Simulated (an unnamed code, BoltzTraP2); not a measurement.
# SiC (Moissanite 3C): gap and masses at several levels of theory

Aim: how much do the gap and the masses of SiC (Moissanite 3C) depend on the level of theory, and what does each level cost?

Main program and level: unnamed code; DFT LDA, scalar-relativistic, plane waves, PAW, in the first sound run; inputs show where later runs differ.

### 1. Set-up

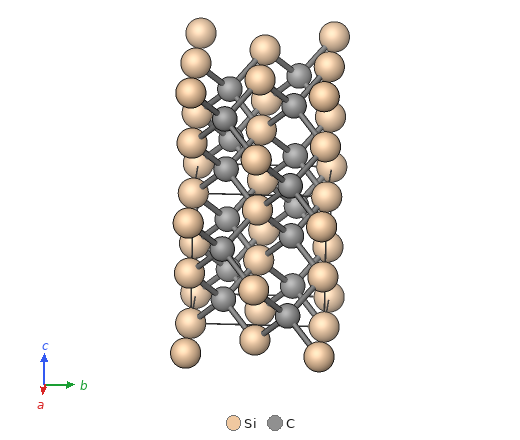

Start, viewed slightly off an axis; silicon light orange, carbon grey. 2×1×2 cells are drawn. This picture shows the conventional cell, with its axes. Bonds to atoms that aren't drawn are left out. Some periodic images of atoms are drawn too.

### 2. Run at the given cell

The cell keeps its given size, so that the results do not carry the functional's error in volume. Symmetry or small forces leave the ions in place.

Contents of input.yaml:

```yaml
crystal:
  lattice:
    - [0.0, 2.179, 2.179]
    - [2.179, 0.0, 2.179]
    - [2.179, 2.179, 0.0]
  atoms:
    - { symbol: Si, position: [0.0, 0.0, 0.0] }
    - { symbol: C, position: [0.75, 0.75, 0.75] }
kpoints:
  mp_grid: { grid: [10, 10, 10] }
hamiltonian:
  xc: lda
scf:
  occupations: { method: gaussian, width: 0.02 }
output:
  forces: true
  stress: true
  eigenvalues: true
  populations: true
```

On the command line:

```
> dft run input.yaml --threads 4 --pin off --max-ram 9216MiB --backend cpu --events-out ev --progress --plain --runs-dir out
```

Numbers of over 12 decimals in the logs are rounded to 6 here.

The log of the run:

```text
Engine: dft, aarch64-unknown-linux-gnu
Pseudopotentials: kind: paw
Pseudopotential: Si, paw, valence charge 4, recommended cutoff 420 eV (normal), Si.paw
Pseudopotential: C, paw, valence charge 4, recommended cutoff 420 eV (normal), C.paw
Functional definition: SPW92
  exchange = slater_x
  correlation = pw_c
Crystal: 2 atoms, lattice volume = 20.692 Å³
Basis set: ecut = 420 eV, 411 PW (Γ)
[...]
k-point 1: bands = ["-5.8787", "8.2459", "9.1096", "9.1096", "15.7288", "16.6851", "16.6851", "16.7355"]
  k-point 2: bands = ["-5.2987", "6.1356", "8.8015", "8.8015", "15.3977", "17.0450", "17.0450", "17.9331"]
  k-point 46: bands = ["-0.7549", "2.0945", "4.4221", "4.6509", "13.8663", "17.1709", "19.1833", "20.2908"]
--- Löwdin populations: 2 sites ---
  site symbol       q [e]
     0     Si      2.9707
     1      C      4.9535
  spilling = 0.009477 (of n_electrons = 8.000000)
[key lines of the parts left out:]
SCF converged after 6 iterations
Free energy (F): -852.194827 eV
Fermi energy:    9.902578 eV
P = ⅓ Tr σ = -4.4241 GPa (-44.241 kbar)
```

Wall time 0.6 s (4 threads of Arm Neoverse V1, shared host); peak memory 0.27 GiB.

Numbers from this step:

| Quantity | Value |
| --- | --- |
| free energy | -852.1948 eV |
| pressure | -4.424 GPa |
| energy per atom | -426.0974 eV |
| volume per atom | 10.35 Å³ |
| VBM k | 0, 0, 0 |
| CBM k | 0, -0.5, -0.5 |
| gap on the ground-state mesh | 1.317 eV |
| direct gap on the ground-state mesh | 4.510 eV |

At this level the gap is 1.32 eV on the k-mesh of the self-consistent run, which can miss the band edges.

### 3. Curvature at the band edges

Central differences along 13 directions give the curvature at each extremum. Two step lengths are used, which the caption names.

input.yaml, the sections that differ from step 2:

```yaml
scf:
  occupations: { method: gaussian, width: 0.01 }
  n_extra_bands: 8
output:
  eigenvalues: true
  eigenstates:
    kpoints:
      - [0.0, -0.5, -0.5]
      - [0.0, -0.497225611, -0.497225611]
      - [0.002774389, -0.5, -0.497225611]
      - [0.002774389, -0.497225611, -0.5]
      - [0.001961789, -0.498038211, -0.496076421]
      - [-0.001961789, -0.498038211, -0.5]
      - [0.001961789, -0.496076421, -0.498038211]
      - [-0.001961789, -0.5, -0.498038211]
      [... 98 more points cut here ...]
checkpoint:
  read: start.run
  write: ck
  compress: false
  write_wavefunctions: false
  write_every: 100000
# crystal, kpoints, hamiltonian: as in step 2
```

The log of the run:

```text
[...]
Crystal: 2 atoms, lattice volume = 20.692 Å³
Basis set: ecut = 420 eV, 411 PW (Γ)
Bands: 12, of which v1, the nominal top of the filled ones, is band 4 counted from 1 (3 counted from 0)
Symmetry: 24 space group operations
[...]
k-points: 47 of 1000 (time reversal used)
[...]
Fermi energy:    9.902580 eV
[...]
--- Band table (eV; the first three rows and the last of 47) ---
  k-point 0: bands = [-6.0747, 9.2440, 9.2440, 9.2440, 15.5111, 16.4432, 16.4432, 16.4432, ... 4 higher]
  k-point 1: bands = [-5.8787, 8.2459, 9.1096, 9.1096, 15.7288, 16.6851, 16.6851, 16.7355, ... 4 higher]
  k-point 2: bands = [-5.2987, 6.1356, 8.8015, 8.8015, 15.3977, 17.0450, 17.0450, 17.9332, ... 4 higher]
  k-point 46: bands = [-0.7549, 2.0945, 4.4221, 4.6509, 13.8663, 17.1709, 19.1833, 20.2908, ... 4 higher]
[key lines of the parts left out:]
SCF converged after 2 iterations
Free energy (F): -852.194827 eV
```

Wall time 1.1 s (4 threads); peak memory 0.26 GiB.

This step gave:

```
gap                             : 1.317 eV
least direct gap at the extrema : 4.51 eV
```

Principal masses from central differences at 0.008 and 0.03 1/Å; none where several bands meet, where no mass tensor could be fitted or where the gap at the point is too small for a parabola. Band extrema:

```csv
band,point,k1,k2,k3,valleys in the zone,degeneracy,E - E_VBM (eV),direct gap there (eV),m1 (m_e),m2 (m_e),m3 (m_e),DOS mass of one valley (m_e),conductivity mass (m_e),non-parabolicity (1/eV)
conduction,X,0,-0.5,-0.5,3,1,1.317,4.51,0.223,0.223,0.658,0.32,0.286,-
valence,Γ,0,0,0,1,3,0,6.267,-,-,-,-,-,-
```

The refined gap is 1.317 eV, within a few meV of the value on the ground-state mesh. The valence top is threefold here, which spin–orbit coupling would split.

### 4. Self-consistent run, PBE with spin–orbit coupling

This step: DFT PBE, spin-orbit coupling, plane waves, PAW (unnamed code).

input.yaml, the sections that differ from step 3:

```yaml
hamiltonian:
  xc: pbe
  pseudopotentials: { kind: paw_fr }
scf:
  occupations: { method: gaussian, width: 0.01 }
output:
  forces: true
  stress: true
  eigenvalues: true
  populations: true
magnetization:
  noncollinear: true
  spin_orbit: true
# crystal, kpoints: as in step 3
# checkpoint: removed
```

The log of the run:

```text
[...]
non-collinear run that drives no moment, with spin-orbit: no starting moment large enough to seed its density (crystal.atoms[].spin), no starting occupations that ask for one, no magnetisation constraint and no magnetic field, so the semilocal B_xc is pinned to zero
Crystal: 2 atoms, lattice volume = 20.692 Å³
[...]
k-point 2: bands = [... 4 lower, 9.0329, 9.0329, 9.0453, 9.0454, 15.6773, 15.6773, 17.3719, 17.3719, ... 4 higher]
  k-point 46: bands = [... 4 lower, 4.6841, 4.6866, 4.9007, 4.9163, 14.1631, 14.1652, 17.5353, 17.5369, ... 4 higher]
--- Löwdin populations: 2 sites ---
  site symbol       q [e]
     0     Si      2.9459
     1      C      4.9773
  spilling = 0.009598 (of n_electrons = 8.000000)
[key lines of the parts left out:]
SCF converged after 7 iterations
Magnetization: |M| = 0.0000 μB,  M = (+0.0000, +0.0000, +0.0000) μB
Free energy (F): -887.159614 eV
Fermi energy:    10.161628 eV
P = ⅓ Tr σ = 3.2696 GPa (32.696 kbar)
```

The job ended after 1.6 s (4 threads; peak memory 0.36 GiB).

Numbers from this step:

```yaml
free_energy: -887.1596 eV
pressure: 3.270 GPa
energy_per_atom: -443.5798 eV
gap_on_the_ground_state_mesh: 1.355 eV
direct_gap_on_the_ground_state_mesh: 4.539 eV
```

Between step 2 and this run (PBE spin-orbit and smearing width 0.01 eV) the value for the gap on the ground-state mesh moves from 1.32 eV to 1.35 eV.

### 5. Curvature at the band edges, PBE with spin–orbit coupling

input.yaml, the sections that differ from step 4:

```yaml
scf:
  occupations: { method: gaussian, width: 0.01 }
  n_extra_bands: 16
output:
  eigenvalues: true
  eigenstates:
    kpoints:
      - [0.0, -0.5, -0.5]
      - [0.0, -0.497225611, -0.497225611]
      - [0.002774389, -0.5, -0.497225611]
      - [0.002774389, -0.497225611, -0.5]
      - [0.001961789, -0.498038211, -0.496076421]
      - [-0.001961789, -0.498038211, -0.5]
      - [0.001961789, -0.496076421, -0.498038211]
      - [-0.001961789, -0.5, -0.498038211]
      [... 98 more points cut here ...]
checkpoint:
  read: start.run
  write: ck
  compress: false
  write_wavefunctions: false
  write_every: 100000
# crystal, kpoints, hamiltonian, magnetization: as in step 4
```

The log of the run:

```text
[...]
k-point 0: bands = [... 4 lower, 9.4842, 9.4842, 9.4842, 9.4842, 15.6933, 15.6933, 16.7475, 16.7475, ... 12 higher]
  k-point 1: bands = [... 4 lower, 9.3408, 9.3408, 9.3511, 9.3511, 15.9605, 15.9605, 17.0032, 17.0032, ... 12 higher]
  k-point 2: bands = [... 4 lower, 9.0329, 9.0329, 9.0452, 9.0454, 15.6773, 15.6773, 17.3719, 17.3719, ... 12 higher]
  k-point 46: bands = [... 4 lower, 4.6841, 4.6866, 4.9007, 4.9163, 14.1630, 14.1652, 17.5353, 17.5369, ... 12 higher]
[key lines of the parts left out:]
SCF converged after 2 iterations
Magnetization: |M| = 0.0000 μB,  M = (+0.0000, +0.0000, +0.0000) μB
Free energy (F): -887.159617 eV
Fermi energy:    10.161616 eV
```

Wall time 3.7 s (4 threads); peak memory 0.34 GiB.

Numbers from this step:

```yaml
gap: 1.355 eV
valence_splittings: 0.0141 eV below the top, at the valence-band maximum
split_off_energy_at_gamma: 0.0141 eV
least_direct_gap_at_the_extrema: 4.539 eV
```

Principal masses from central differences at 0.008 and 0.03 1/Å; none where several bands meet, where no mass tensor could be fitted or where the gap at the point is too small for a parabola. Band extrema:

```csv
band,point,k1,k2,k3,valleys in the zone,degeneracy,E - E_VBM (eV),direct gap there (eV),m1 (m_e),m2 (m_e),m3 (m_e),DOS mass of one valley (m_e),conductivity mass (m_e),non-parabolicity (1/eV)
conduction,X,0,-0.5,-0.5,3,2,1.355,4.539,0.218,0.218,0.631,0.311,0.279,-
valence,Γ,0,0,0,1,4,0,6.209,-,-,-,-,-,-
```

The gap goes from 1.32 eV at the first level to 1.35 eV.

### 6. Ground state, BLYP

This step: DFT BLYP, scalar-relativistic, plane waves, PAW (unnamed code).

input.yaml, the sections that differ from step 5:

```yaml
hamiltonian:
  xc: blyp
scf:
  occupations: { method: gaussian, width: 0.01 }
output:
  forces: true
  stress: true
  eigenvalues: true
  populations: true
  write_density: true
  write_potential: true
  elf: true
  volumetric_format: npy
# crystal, kpoints: as in step 5
# magnetization: removed
# checkpoint: removed
```

The log of the run:

```text
[...]
Crystal: 2 atoms, lattice volume = 20.692 Å³
Basis set: ecut = 420 eV, 411 PW (Γ), exchange–correlation on 48×48×48 points (8 copies of the dense FFT grid, shifted against one another)
Bands: 8, of which v1, the nominal top of the filled ones, is band 4 counted from 1 (3 counted from 0)
Symmetry: 24 space group operations
[...]
k-points: 47 of 1000 (time reversal used)
[...]
--- Stress (GPa, compression-positive) ---
        7.817443       0.000000      -0.000000
       -0.000000       7.817443       0.000000
       -0.000000       0.000000       7.817443
  P = ⅓ Tr σ = 7.8174 GPa (78.174 kbar)
--- Band table (eV; the first three rows and the last of 47) ---
[...]
--- Löwdin populations: 2 sites ---
  site symbol       q [e]
     0     Si      2.9168
     1      C      5.0056
  spilling = 0.009699 (of n_electrons = 8.000000)
[key lines of the parts left out:]
SCF converged after 6 iterations
Free energy (F): -891.522592 eV
Fermi energy:    10.720974 eV
```

The job ended after 0.7 s (4 threads; peak memory 0.28 GiB).

Numbers from this step:

```
free energy                         : -891.5226 eV
pressure                            : 7.817 GPa
energy per atom                     : -445.7613 eV
gap on the ground-state mesh        : 1.701 eV
direct gap on the ground-state mesh : 4.822 eV
```

For the gap on the ground-state mesh, step 2 gave 1.32 eV; this run, with BLYP and smearing width 0.01 eV, gives 1.70 eV.

### 7. Effective masses, BLYP

Against step 3, at the same geometry, the functional changes.

input.yaml, the sections that differ from step 6:

```yaml
scf:
  occupations: { method: gaussian, width: 0.01 }
  n_extra_bands: 8
output:
  eigenvalues: true
  eigenstates:
    kpoints:
      - [0.0, -0.5, -0.5]
      - [0.0, -0.497225611, -0.497225611]
      - [0.002774389, -0.5, -0.497225611]
      - [0.002774389, -0.497225611, -0.5]
      - [0.001961789, -0.498038211, -0.496076421]
      - [-0.001961789, -0.498038211, -0.5]
      - [0.001961789, -0.496076421, -0.498038211]
      - [-0.001961789, -0.5, -0.498038211]
      [... 98 more points cut here ...]
checkpoint:
  read: start.run
  write: ck
  compress: false
  write_wavefunctions: false
  write_every: 100000
# crystal, kpoints, hamiltonian: as in step 6
```

Total energies of two functionals don't compare.

The log of the run:

```text
[...]
Crystal: 2 atoms, lattice volume = 20.692 Å³
Basis set: ecut = 420 eV, 411 PW (Γ), exchange–correlation on 48×48×48 points (8 copies of the dense FFT grid, shifted against one another)
Bands: 12, of which v1, the nominal top of the filled ones, is band 4 counted from 1 (3 counted from 0)
Symmetry: 24 space group operations
[...]
k-points: 47 of 1000 (time reversal used)
[...]
Fermi energy:    10.720993 eV
[...]
--- Band table (eV; the first three rows and the last of 47) ---
  k-point 0: bands = [-5.3871, 9.8704, 9.8704, 9.8704, 16.2735, 17.2678, 17.2678, 17.2678, ... 4 higher]
  k-point 1: bands = [-5.1935, 8.8916, 9.7395, 9.7395, 16.5211, 17.5063, 17.5063, 17.5405, ... 4 higher]
  k-point 2: bands = [-4.6217, 6.8141, 9.4374, 9.4374, 16.2106, 17.8713, 17.8713, 18.7603, ... 4 higher]
  k-point 46: bands = [-0.2406, 2.7916, 5.2130, 5.4585, 14.7905, 18.0526, 20.0305, 21.1824, ... 4 higher]
[key lines of the parts left out:]
SCF converged after 2 iterations
Free energy (F): -891.522592 eV
```

It took 1.1 s on 4 threads; peak memory 0.27 GiB.

This step gave:

```yaml
gap: 1.701 eV
least_direct_gap_at_the_extrema: 4.822 eV
```

Principal masses from central differences at 0.008 and 0.03 1/Å; none where several bands meet, where no mass tensor could be fitted or where the gap at the point is too small for a parabola. Band extrema:

```csv
band,point,k1,k2,k3,valleys in the zone,degeneracy,E - E_VBM (eV),direct gap there (eV),m1 (m_e),m2 (m_e),m3 (m_e),DOS mass of one valley (m_e),conductivity mass (m_e),non-parabolicity (1/eV)
conduction,X,0,-0.5,-0.5,3,1,1.701,4.822,0.233,0.233,0.655,0.329,0.296,-
valence,Γ,0,0,0,1,3,0,6.403,-,-,-,-,-,-
```

The gap goes from 1.32 eV at the first level to 1.70 eV.

### 8. Self-consistent run, r2SCAN

The same cell under r2SCAN, with the cutoff that its files recommend.

This step: DFT r2SCAN, scalar-relativistic, plane waves, PAW (unnamed code).

input.yaml, the sections that differ from step 7:

```yaml
hamiltonian:
  xc: r2scan
scf:
  occupations: { method: gaussian, width: 0.01 }
output:
  forces: true
  stress: true
  eigenvalues: true
  populations: true
# crystal, kpoints: as in step 7
# checkpoint: removed
```

The log of the run:

```text
[...]
Crystal: 2 atoms, lattice volume = 20.692 Å³
Basis set: ecut = 500 eV, 531 PW (Γ), exchange–correlation on 96×96×96 points (64 copies of the dense FFT grid, shifted against one another)
Bands: 8, of which v1, the nominal top of the filled ones, is band 4 counted from 1 (3 counted from 0)
Symmetry: 24 space group operations
[...]
k-points: 47 of 1000 (time reversal used)
[...]
--- Stress (GPa, compression-positive) ---
       -0.260051      -0.000000      -0.000000
       -0.000000      -0.260051       0.000000
       -0.000000       0.000000      -0.260051
  P = ⅓ Tr σ = -0.2601 GPa (-2.601 kbar)
--- Band table (eV; the first three rows and the last of 47) ---
[...]
--- Löwdin populations: 2 sites ---
  site symbol       q [e]
     0     Si      2.8985
     1      C      5.0198
  spilling = 0.010218 (of n_electrons = 8.000000)
[key lines of the parts left out:]
SCF converged after 7 iterations
Free energy (F): -891.333891 eV
Fermi energy:    10.218369 eV
```

The job ended after 0.97 s (4 threads; peak memory 0.34 GiB; 3.2 s of CPU time).

Numbers from this step:

| Item | Value |
| --- | --- |
| free energy | -891.3339 eV |
| pressure | -0.2601 GPa |
| energy per atom | -445.6669 eV |
| gap on the ground-state mesh | 1.714 eV |
| direct gap on the ground-state mesh | 5.046 eV |

Against step 2 (now r2SCAN, cutoff 500 eV and smearing width 0.01 eV), the gap on the ground-state mesh goes from 1.32 to 1.71 eV, the pressure goes from -4.42 GPa to -0.260 GPa and the direct gap on the ground-state mesh goes from 4.51 eV to 5.05 eV.

### 9. Effective masses, r2SCAN

Against step 7, at the same geometry, the functional and the cutoff change.

input.yaml, the sections that differ from step 8:

```yaml
scf:
  occupations: { method: gaussian, width: 0.01 }
  n_extra_bands: 8
output:
  eigenvalues: true
  eigenstates:
    kpoints:
      - [0.0, -0.5, -0.5]
      - [0.0, -0.497225611, -0.497225611]
      - [0.002774389, -0.5, -0.497225611]
      - [0.002774389, -0.497225611, -0.5]
      - [0.001961789, -0.498038211, -0.496076421]
      - [-0.001961789, -0.498038211, -0.5]
      - [0.001961789, -0.496076421, -0.498038211]
      - [-0.001961789, -0.5, -0.498038211]
      [... 98 more points cut here ...]
checkpoint:
  read: start.run
  write: ck
  compress: false
  write_wavefunctions: false
  write_every: 100000
# crystal, kpoints, hamiltonian: as in step 8
```

The cutoff isn't typed and follows the default for these files.

The log of the run:

```text
[...]
Crystal: 2 atoms, lattice volume = 20.692 Å³
Basis set: ecut = 500 eV, 531 PW (Γ), exchange–correlation on 96×96×96 points (64 copies of the dense FFT grid, shifted against one another)
Bands: 12, of which v1, the nominal top of the filled ones, is band 4 counted from 1 (3 counted from 0)
Symmetry: 24 space group operations
[...]
k-points: 47 of 1000 (time reversal used)
[...]
Fermi energy:    10.218348 eV
[...]
--- Band table (eV; the first three rows and the last of 47) ---
  k-point 0: bands = [-6.8190, 9.3613, 9.3613, 9.3613, 16.1629, 17.2117, 17.2117, 17.2117, ... 4 higher]
  k-point 1: bands = [-6.6166, 8.3116, 9.2217, 9.2217, 16.4260, 17.4694, 17.4694, 17.5464, ... 4 higher]
  k-point 2: bands = [-6.0193, 6.1021, 8.9004, 8.9004, 16.1244, 17.8464, 17.8464, 18.8847, ... 4 higher]
  k-point 46: bands = [-1.5354, 2.0023, 4.3870, 4.6646, 14.5224, 18.0610, 20.1069, 21.3832, ... 4 higher]
[key lines of the parts left out:]
SCF converged after 2 iterations
Free energy (F): -891.333891 eV
```

The job ended after 1.6 s (4 threads; peak memory 0.32 GiB).

This step gave:

- gap: 1.714 eV
- least direct gap at the extrema: 5.046 eV

Principal masses from central differences at 0.008 and 0.03 1/Å; none where several bands meet, where no mass tensor could be fitted or where the gap at the point is too small for a parabola. Band extrema:

```csv
band,point,k1,k2,k3,valleys in the zone,degeneracy,E - E_VBM (eV),direct gap there (eV),m1 (m_e),m2 (m_e),m3 (m_e),DOS mass of one valley (m_e),conductivity mass (m_e),non-parabolicity (1/eV)
conduction,X,0,-0.5,-0.5,3,1,1.714,5.046,0.226,0.226,0.641,0.32,0.288,-
valence,Γ,0,0,0,1,3,0,6.802,-,-,-,-,-,-
```

The gap goes from 1.32 eV at the first level to 1.71 eV.

(Continued in part 2 of 2.)

[Launcher and loader lines and one remark on files are left out of these logs.]

[Logs are printed without paths, hosts, clocks, repeated set-up lines and the standing remarks that a program may print on its own settings, such as how far it seeks lower states.]

[Hosts, paths, dates, database ids (printed as entryN), source tags and the programs' standing remarks are cut or masked in the printed files.]
